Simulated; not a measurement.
# Formation energy of V_K in K₂TiF₆

A K vacancy (V_K) in K₂TiF₆ (P3̄m1), in a supercell of 54 atoms. The total energies were computed with r²SCAN. Formation energies are given with chemical potentials of the pure elements. For K this is the K-rich limit, where the defect costs the most; other conditions shift all charge states alike. The solid line is the lowest formation energy, dotted lines continue each charge state, and the slope is the charge.

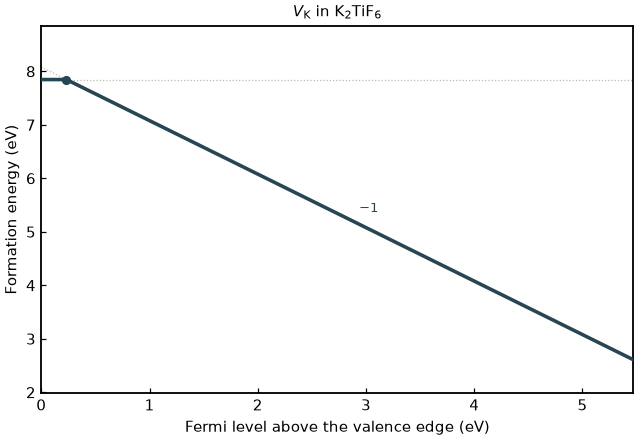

## Questions

1. Which charge state is the lowest with the Fermi level 1.1 eV above the valence edge, and what does the defect cost there?
2. Where is the level ε(0/−1)?
3. Does it act as a donor or an acceptor when the Fermi level is in the middle of the gap?

## Answers

1. −1, at 6.98 eV.
2. 0.23 eV above the valence edge, which is 5.24 eV below the conduction edge.
3. As an acceptor: it is negatively charged.

Charge states from 0 to −1 were run. Charged states carry corrections for the periodic images and the potential's zero, of up to 0.60 eV. The gap is 5.47 eV in r²SCAN, as a rule still less than the measured one.

Wall times in the study that this comes from, which may hold more runs than are used here, all on 4 threads of Arm Neoverse V1, shared host:

| run | level | formula | atoms | charge | k-mesh | cutoff | runs | wall time |
| --- | --- | --- | --- | --- | --- | --- | --- | --- |
| cell relaxation | r2SCAN | K2TiF6 | 9 | 0 | 6×6×6 | 500 eV | 1 | 23 s |
| SCF | r2SCAN | K2TiF6 | 9 | 0 | 6×6×6 | 500 eV | 1 | 6.2 s |
| SCF | r2SCAN | K2TiF6 | 54 | 0 | 1×1×1 | 500 eV | 1 | 8.6 s |
| relaxation of atoms | r2SCAN | K2TiF6 | 54 | 0 | 1×1×1 | 500 eV | 2 | 15 to 51 s each |
| relaxation of atoms | r2SCAN | K11Ti6F36 | 53 | -1 | 1×1×1 | 500 eV | 1 | 58 s |
| relaxation of atoms | r2SCAN, spin-polarised | K11Ti6F36 | 53 | 0 | 1×1×1 | 500 eV | 1 | 4.4 min |
| relaxation of atoms | r2SCAN | K2TiF6 | 27 | 0 | 1×1×2 | 500 eV | 1 | 11 s |
| SCF, from a saved state | r2SCAN | K11Ti6F36 | 53 | -1 | 1×1×1 | 500 eV | 1 | 8 s |
| SCF, from a saved state | r2SCAN, spin-polarised | K11Ti6F36 | 53 | 0 | 1×1×1 | 500 eV | 1 | 58 s |
| SCF and fields at the nuclei, from a saved state | r2SCAN, spin-polarised | K11Ti6F36 | 53 | 0 | 1×1×1 | 500 eV | 1 | 24 s |
| SCF | r2SCAN | K2TiF6 | 27 | 0 | 1×1×2 | 500 eV | 1 | 7.7 s |
| SCF and bands | r2SCAN | K2TiF6 | 9 | 0 | 6×6×6 | 500 eV | 1 | 20 s |
| place-levels (post-processing) | r2SCAN | K11Ti6F36 | 53 | 0 | – | – | 1 | 0.23 s |

Each time is that of one step. Some steps read the files of earlier runs, which need not all be listed here.
